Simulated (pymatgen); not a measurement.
# TiRh seen with X-rays and with neutrons

TiRh, tetragonal, space group P4/mmm (No. 123); a = 2.988 Å and c = 3.350 Å. Both patterns were computed from this one structure by kinematic theory, for Cu Kα radiation (1.5418 Å) and neutrons of 2.0775 Å (nuclear scattering alone). The axis Q = 4π sin θ/λ doesn’t depend on the wavelength, so lines of the same planes stand at the same place.

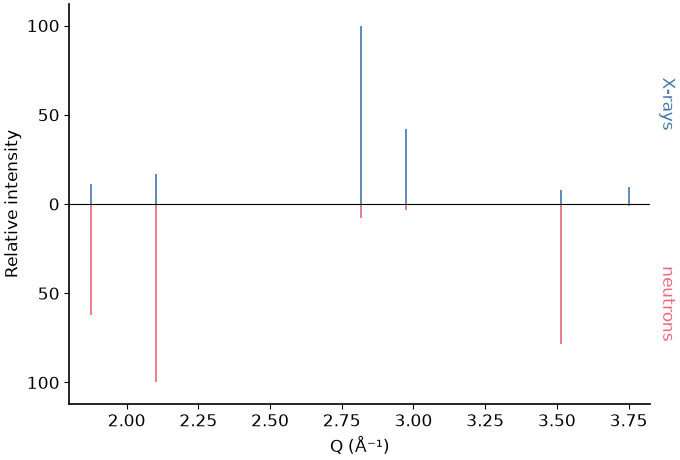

In the range that both cover, (101) (d = 2.230 Å) is the strongest line with X-rays and (100) (d = 2.988 Å) with neutrons. (100) goes from 17 % with X-rays to 100 % with neutrons. (101) goes from 100 % with X-rays to 8 % with neutrons. X-rays scatter from electrons, so Rh with 45 of them outweighs Ti with 22, and the atoms' scattering falls off towards high Q. Neutrons scatter from nuclei, without such a fall-off, and with scattering lengths that have nothing to do with the number of electrons: 5.9 fm for Rh and −3.4 fm for Ti. The negative sign of Ti means a phase opposite to that of the other nuclei. The X-ray pattern was computed with B factors of 0.2 to 0.3 Å², the neutron pattern with a B factor of 0.5 Å². Both patterns are scaled to their strongest line in the range shown; lines under about 0.5 % are missing.

What the underlying runs cost (pymatgen, TiRh), all on 1 thread of Arm Neoverse V2, shared host:

| run | wall time |
| --- | --- |
| X-ray powder pattern | 1.5 s |
| neutron powder pattern | 1.3 s |
